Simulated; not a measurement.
# MgTe: vibrational heat capacity

MgTe, cubic, space group F4̄3m (No. 216), a = 6.412 Å. The phonons behind the curve were computed with PBE+D3(BJ) from force constants that density-functional perturbation theory gave on 4 × 4 × 4 wavevectors (a plane-wave cutoff of 420 eV and 8 × 8 × 8 k-points), at the computed lattice constants.

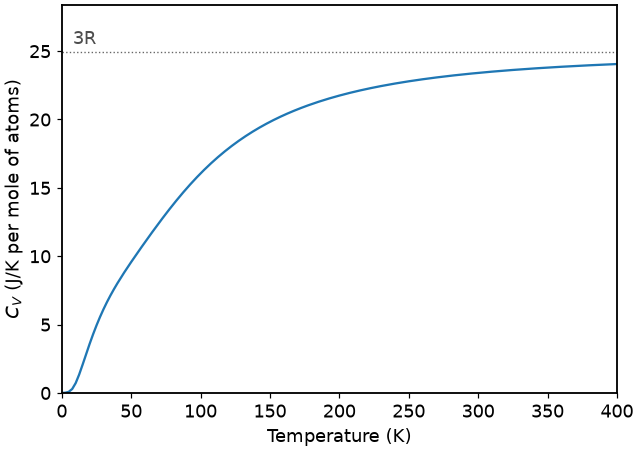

At 300 K the heat capacity is 23.4 J/K per mole of atoms, 94 % of the classical 3R = 24.9. Half of 3R is reached at 70 K and 90 % at 231 K. The highest phonon frequency is 290 cm⁻¹, which corresponds to 417 K: far below that temperature the stiffest modes are hardly excited. All of this is harmonic, at constant volume.

MgTe normally takes another structure (P6₃mc).

Cost of the run (DFPT phonons, PBE+D3(BJ), MgTe, 2 atoms, k-mesh 8×8×8, cutoff 420 eV, q-mesh 4×4×4): 93 s of wall time on 4 threads of Arm Neoverse V2, shared host.
